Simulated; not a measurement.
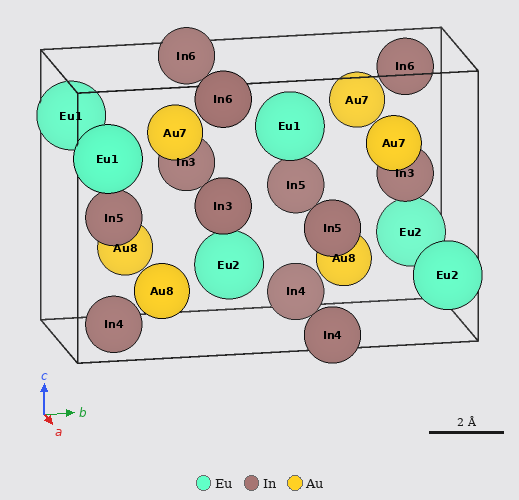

*The input geometry (spheres-only view of the cell 2 times as large as that of the calculation, set on its symmetry axes, seen slightly off an axis; atoms are numbered from 1 in the order of the input). An atom can appear more than once, as a periodic image.*

Run report: EuIn2Au, single-point calculation (part 1 of 2)

The run: single-point calculation of EuIn2Au (Cmcm, 8 atoms in the cell). Method and program: DFT PBEsol, scalar-relativistic, plane waves, PAW, spin-polarised.

The structure derives from an entry of the Crystallography Open Database. Figures and captions count atoms from 1; the log counts them from 0 in places.

**The input**
```yaml
crystal:
  lattice:
    - [2.34827579, -5.54586388, 0.0]
    - [2.34827579, 5.54586388, 0.0]
    - [0.0, 0.0, 7.56003335]
  atoms:
    - { symbol: Eu, position: [0.92407, 0.07593, 0.75], spin: 7.0 }
    - { symbol: Eu, position: [0.07593, 0.92407, 0.25], spin: 7.0 }
    - { symbol: In, position: [0.63636, 0.36364, 0.55237] }
    - { symbol: In, position: [0.36364, 0.63636, 0.05237] }
    - { symbol: In, position: [0.36364, 0.63636, 0.44763] }
    - { symbol: In, position: [0.63636, 0.36364, 0.94763] }
    - { symbol: Au, position: [0.21054, 0.78946, 0.75] }
    - { symbol: Au, position: [0.78946, 0.21054, 0.25] }
basis:
  ecutwfc: 420
kpoints:
  mp_grid: { grid: [4, 4, 4] }
hamiltonian:
  xc: pbesol
scf:
  occupations: { method: gaussian, width: 0.1 }
  lower_state_search: "off"
output:
  forces: true
  stress: true
  eigenvalues: true
  populations: true
  hubbard: { sites: [{ species: Eu, l: f }] }
magnetization:
  spin_polarized: true
```

Hardware: 8 threads of Arm Neoverse V1, 24 GiB of memory available, shared host.

Launch command:
```bash
dft run input.yaml --threads 8 --pin off --max-ram 14336MiB --backend cpu --events-out ev --progress --plain --runs-dir out
```

**Log**
```
Eu: projections on atomic orbitals take those of the free atom [Kr 4d10] 4f7 5s2 5p6 5d0 6s2, of charge +0.00 (hamiltonian.pseudopotentials.projection_atoms); the dataset's partial waves leave at most 1.0e-3 of an orbital's norm unspanned inside its sphere
Engine: dft, aarch64-unknown-linux-gnu
Pseudopotentials: kind: paw
Pseudopotential: Eu, paw, valence charge 17, recommended cutoff 420 eV (normal), Eu.paw
Pseudopotential: In, paw, valence charge 13, recommended cutoff 420 eV (normal), In.paw
Pseudopotential: Au, paw, valence charge 19, recommended cutoff 420 eV (normal), Au.paw
Functional definition: PBEsol
  exchange = pbesol_x
  correlation = pbesol_c
Crystal: 8 atoms, lattice volume = 196.912 Å³
Basis set: ecut = 420 eV, 3845 PW (Γ), exchange–correlation on 90×90×108 points (8 copies of the dense FFT grid, shifted against one another)
Bands: 83, of which v1, the nominal top of the filled ones, is band 62 counted from 1 (61 counted from 0)
Symmetry: 8 space group operations
Space group: Cmcm (ITA 63), of the structure as read, at distance tolerance 5.8e-5 Å
Magnetic group: BNS 63.457 (UNI 555), of the structure as read, at distance tolerance 5.8e-5 Å
k-points: 21 of 64
Non-local potential: Eu, projectors of the file, l = 0: 3, l = 1: 2, l = 2: 2, l = 3: 3
Non-local potential: In, projectors of the file, l = 0: 2, l = 1: 2, l = 2: 2, l = 3: 2
Non-local potential: Au, projectors of the file, l = 0: 3, l = 1: 2, l = 2: 2, l = 3: 1
PAW form: soft (Blöchl's): semilocal exchange-correlation on the pseudo side does not see the compensation charge
PAW frozen core: Eu, regenerated for the run's functional, and the local potential with it (the file was generated under x = pbe(κ = 0.804, μ = 0.2195149727645171), c = pbe(β = 0.06672455060314922))
PAW frozen core: In, regenerated for the run's functional, and the local potential with it (the file was generated under x = pbe(κ = 0.804, μ = 0.2195149727645171), c = pbe(β = 0.06672455060314922))
PAW frozen core: Au, regenerated for the run's functional, and the local potential with it (the file was generated under x = pbe(κ = 0.804, μ = 0.2195149727645171), c = pbe(β = 0.06672455060314922))
PAW one-centre angular grid: Eu, 590 points (default); XC on 64 Gauss nodes
PAW one-centre angular grid: In, 590 points (default); XC on 64 Gauss nodes
PAW one-centre angular grid: Au, 590 points (default); XC on 64 Gauss nodes
Initial density: superposition of atomic densities (chi_scale 0.1, normalization cell, long waves kept (reshape's long-wave potential 0.02 eV rms))
Starting moments: Σ|m| = 14 μB on 2 of 8 sites
Initial wavefunctions: pseudopotential atomic-orbital guess
Functional: x = pbesol(κ = 0.804, μ = 0.12345679012345678), c = pbesol(β = 0.046)
SCF iter   1: F=—  HF=-65466.052690 eV  |F-HF|=—  |Δ(HF+E_count)|=         —  Δρ=3.41e-1 (↑2.50e-1 ↓3.41e-1)  dr2=9.41e2  dr2_m=1.14e1  M=5.806 μB ∫|m|=5.998 μB  β_m=0.30  ethr=3.10e-3  ⟨swp⟩=6.3  Hψ=12285  notcnv=0  defer=2
preconditioner: auto → Kerker (q_TF=auto, 2.526 Å⁻¹)  [metal: Δε(μ)=0.003 eV  Ē_g=11.248 eV  σ=0.100 eV  W_gap=0.02  n_scr=54 (ndim 8)  ℏωp=27.0 eV  f_vac=0.000  D(μ)=51.73/eV (n_scr^D=1092)]
spin=Collinear: Kerker preconditioning applied to the charge; magnetization (m = ρ↑ − ρ↓) channel mixes plain (no charge-response kernel on spin).
SCF iter   2: F=—  HF=-65597.183400 eV  |F-HF|=—  |Δ(HF+E_count)|=    1.31e2  Δρ=4.89e-1 (↑4.89e-1 ↓2.39e-1)  dr2=1.03e3  dr2_m=3.25e1  M=1.394 μB ∫|m|=1.518 μB  β_m=0.30  ethr=3.10e-3  ⟨swp⟩=7.5  Hψ=10911  notcnv=0  defer=400
SCF iter   3: F=—  HF=-65453.168960 eV  |F-HF|=—  |Δ(HF+E_count)|=    1.44e2  Δρ=2.23e-1 (↑1.73e-1 ↓2.23e-1)  dr2=2.92e2  dr2_m=2.48e0  M=6.697 μB ∫|m|=6.812 μB  β_m=0.30  ethr=3.10e-3  ⟨swp⟩=4.7  Hψ=9255  notcnv=0  defer=352
SCF iter   4: F=—  HF=-65583.991472 eV  |F-HF|=—  |Δ(HF+E_count)|=    1.31e2  Δρ=5.30e-1 (↑3.40e-1 ↓5.30e-1)  dr2=1.52e3  dr2_m=1.83e1  M=0.196 μB ∫|m|=0.319 μB  β_m=0.30  ethr=3.10e-3  ⟨swp⟩=5.7  Hψ=10302  notcnv=0  defer=322
SCF iter   5: F=—  HF=-65443.973325 eV  |F-HF|=—  |Δ(HF+E_count)|=    1.40e2  Δρ=2.44e-1 (↑8.34e-2 ↓2.44e-1)  dr2=5.80e1  dr2_m=4.62e1  M=10.285 μB ∫|m|=10.374 μB  β_m=1.00  ethr=3.10e-3  ⟨swp⟩=7.0  Hψ=12313  notcnv=0  defer=375
SCF iter   6: F=—  HF=-65437.663708 eV  |F-HF|=—  |Δ(HF+E_count)|=    6.31e0  Δρ=1.59e-1 (↑1.59e-1 ↓1.18e-1)  dr2=1.51e2  dr2_m=1.15e0  M=9.890 μB ∫|m|=10.009 μB  β_m=1.00  ethr=3.10e-3  ⟨swp⟩=4.8  Hψ=8421  notcnv=0  defer=324
SCF iter   7: F=—  HF=-65445.125249 eV  |F-HF|=—  |Δ(HF+E_count)|=    7.46e0  Δρ=1.61e-1 (↑1.61e-1 ↓1.31e-1)  dr2=2.07e0  dr2_m=3.82e1  M=13.954 μB ∫|m|=14.059 μB  β_m=1.00  ethr=3.10e-3  ⟨swp⟩=4.5  Hψ=7415  notcnv=0  defer=385
SCF iter   8: F=—  HF=-65434.380910 eV  |F-HF|=—  |Δ(HF+E_count)|=    1.07e1  Δρ=2.34e-2 (↑2.34e-2 ↓1.11e-2)  dr2=7.02e-1  dr2_m=4.86e-1  M=14.149 μB ∫|m|=14.380 μB  β_m=1.00  ethr=1.67e-3  ⟨swp⟩=3.8  Hψ=8553  notcnv=0  defer=359
SCF iter   9: F=—  HF=-65441.423711 eV  |F-HF|=—  |Δ(HF+E_count)|=    7.04e0  Δρ=2.85e-2 (↑2.85e-2 ↓3.43e-3)  dr2=1.10e0  dr2_m=4.27e-1  M=13.598 μB ∫|m|=13.786 μB  β_m=0.30  ethr=5.66e-4  ⟨swp⟩=5.8  Hψ=9292  notcnv=0  defer=392
Mixer restart at iter 9: flushing history
spin-set hold released at iteration 9 (site moments contracting): the magnetisation degrees of freedom join the quasi-Newton model from the next iteration; the mixer history was flushed
SCF iter  10: F=—  HF=-65445.735772 eV  |F-HF|=—  |Δ(HF+E_count)|=    4.31e0  Δρ=2.00e-2 (↑2.00e-2 ↓4.85e-3)  dr2=1.14e0  dr2_m=1.21e-1  M=14.201 μB ∫|m|=14.426 μB  β_m=0.65  ethr=5.66e-4  ⟨swp⟩=5.0  Hψ=7398  notcnv=0  defer=358
SCF iter  11: F=—  HF=-65449.961406 eV  |F-HF|=—  |Δ(HF+E_count)|=    4.23e0  Δρ=1.19e-1 (↑1.19e-1 ↓7.43e-3)  dr2=2.58e1  dr2_m=6.96e0  M=11.937 μB ∫|m|=12.132 μB  β_m=0.43  ethr=5.66e-4  ⟨swp⟩=6.6  Hψ=10503  notcnv=0  defer=403  recentre
SCF iter  12: F=—  HF=-65449.436783 eV  |F-HF|=—  |Δ(HF+E_count)|=   5.25e-1  Δρ=2.05e-2 (↑2.05e-2 ↓3.10e-3)  dr2=1.00e0  dr2_m=1.53e-1  M=14.153 μB ∫|m|=14.360 μB  β_m=0.42  ethr=5.66e-4  ⟨swp⟩=6.1  Hψ=9390  notcnv=0  defer=365
SCF iter  13: F=—  HF=-65449.457566 eV  |F-HF|=—  |Δ(HF+E_count)|=   2.08e-2  Δρ=1.45e-2 (↑1.45e-2 ↓1.89e-3)  dr2=5.03e-1  dr2_m=7.83e-2  M=14.078 μB ∫|m|=14.290 μB  β_m=0.48  ethr=5.66e-4  ⟨swp⟩=4.6  Hψ=5250  notcnv=0  defer=372
SCF iter  14: F=—  HF=-65449.414326 eV  |F-HF|=—  |Δ(HF+E_count)|=   4.32e-2  Δρ=6.14e-3 (↑6.14e-3 ↓1.08e-3)  dr2=1.11e-1  dr2_m=1.26e-2  M=13.972 μB ∫|m|=14.193 μB  β_m=0.47  ethr=4.06e-4  ⟨swp⟩=4.2  Hψ=4555  notcnv=0  defer=377
SCF iter  15: F=—  HF=-65449.405111 eV  |F-HF|=—  |Δ(HF+E_count)|=   9.22e-3  Δρ=1.57e-3 (↑1.57e-3 ↓3.22e-4)  dr2=2.40e-3  dr2_m=1.42e-3  M=13.895 μB ∫|m|=14.094 μB  β_m=0.73  ethr=8.94e-5  ⟨swp⟩=3.9  Hψ=5537  notcnv=0  defer=380
SCF iter  16: F=—  HF=-65449.405572 eV  |F-HF|=—  |Δ(HF+E_count)|=   4.61e-4  Δρ=1.29e-3 (↑1.29e-3 ↓1.32e-4)  dr2=2.46e-3  dr2_m=8.01e-4  M=13.895 μB ∫|m|=14.095 μB  β_m=0.87  ethr=1.94e-6  ⟨swp⟩=2.3  Hψ=5034  notcnv=0  defer=373
SCF iter  17: F=—  HF=-65449.405436 eV  |F-HF|=—  |Δ(HF+E_count)|=   1.35e-4  Δρ=3.26e-4 (↑3.26e-4 ↓4.17e-5)  dr2=2.09e-4  dr2_m=4.78e-5  M=13.902 μB ∫|m|=14.106 μB  β_m=0.87  ethr=1.94e-6  ⟨swp⟩=1.7  Hψ=3465  notcnv=0  defer=369
SCF iter  18: F=—  HF=-65449.405419 eV  |F-HF|=—  |Δ(HF+E_count)|=   1.73e-5  Δρ=5.63e-5 (↑5.63e-5 ↓1.54e-5)  dr2=9.60e-6  dr2_m=1.43e-6  M=13.903 μB ∫|m|=14.109 μB  β_m=0.86  ethr=1.68e-7  ⟨swp⟩=1.7  Hψ=3374  notcnv=0  defer=369
SCF iter  19: F=—  HF=-65449.405434 eV  |F-HF|=—  |Δ(HF+E_count)|=   1.52e-5  Δρ=9.38e-6 (↑9.38e-6 ↓5.92e-6)  dr2=7.06e-7  dr2_m=3.46e-8  M=13.904 μB ∫|m|=14.109 μB  β_m=0.90  ethr=7.74e-9  ⟨swp⟩=1.7  Hψ=3850  notcnv=0  defer=370
SCF iter  20: F=—  HF=-65449.405434 eV  |F-HF|=—  |Δ(HF+E_count)|=   9.77e-8  Δρ=6.46e-6 (↑6.46e-6 ↓1.75e-6)  dr2=1.19e-7  dr2_m=1.63e-8  M=13.904 μB ∫|m|=14.109 μB  β_m=0.95  ethr=5.69e-10  ⟨swp⟩=2.0  Hψ=5145  notcnv=0  defer=370
SCF iter  21: F=—  HF=-65449.405434 eV  |F-HF|=—  |Δ(HF+E_count)|=   7.87e-9  Δρ=7.98e-6 (↑7.98e-6 ↓6.09e-7)  dr2=1.32e-7  dr2_m=2.84e-8  M=13.904 μB ∫|m|=14.109 μB  β_m=0.84  ethr=8.06e-11  ⟨swp⟩=13.8  Hψ=18978  notcnv=0
SCF iter  22: F=-65449.405434 eV  HF=-65449.405434 eV  |F-HF|=3.02e-9  |Δ(HF+E_count)|=   1.16e-8  Δρ=1.30e-6 (↑1.30e-6 ↓4.18e-7)  dr2=4.14e-9  dr2_m=6.34e-10  M=13.904 μB ∫|m|=14.110 μB  ethr=8.06e-11  ⟨swp⟩=2.9  Hψ=10044  notcnv=0
SCF 1 converged in 22 iterations: F = -65449.405434 eV  dr2 = 4.14e-9
  greatest PAW one-centre occupation: 1.001 electrons in one spin orbital (limit 2), on the Au atom at site 7 (counted from 0), in its partial waves of l = 0
```

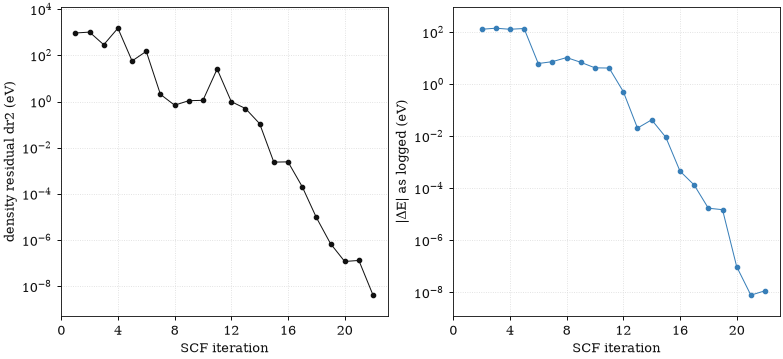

*Convergence of the self-consistent field: density residual dr2 and size of the energy change against the SCF iteration.*

The residual falls unevenly and jumps up by a factor of two or more 3 times on the way down.

```
SCF converged after 22 iterations
Magnetization: 13.9037 μB (68.9518 up, 55.0482 down)
Absolute magnetization: 14.1086 μB (∫|ρ↑−ρ↓|, with the PAW one-centre terms)
Spin contamination: 0.0721 ħ² per cell (⟨S²⟩ above its minimum at these occupations)
Per-site moments (μB) at R_I (Å): [(6.762882971193874, 1.31069699120547), (6.762882971193873, 1.31069699120547), (-0.008533306937871158, 1.1746588437112524), (-0.008533306937871507, 1.1746588437112524), (-0.008533306937871753, 1.1746588437112522), (-0.008533306937871276, 1.1746588437112524), (-0.009988902421588241, 1.1746588437112522), (-0.009988902421589705, 1.1746588437112524)]
Free energy (F): -65449.405434 eV
Harris-Foulkes:  -65449.405434 eV  (|F-HF|=3.02e-9)
Internal energy: -65449.387723 eV  (E = F + TS)
E sigma→0 (E₀):  -65449.396579 eV
Entropy (-TS):   -0.017711 eV (-2.214 meV/atom)
Fermi energy:    12.947059 eV
```

Run time: the PBEsol single point behind this (8 atoms in its input) took 18 s of wall time on 8 threads of Arm Neoverse V1. The machine was shared, so the time is rough. The program was a development build.
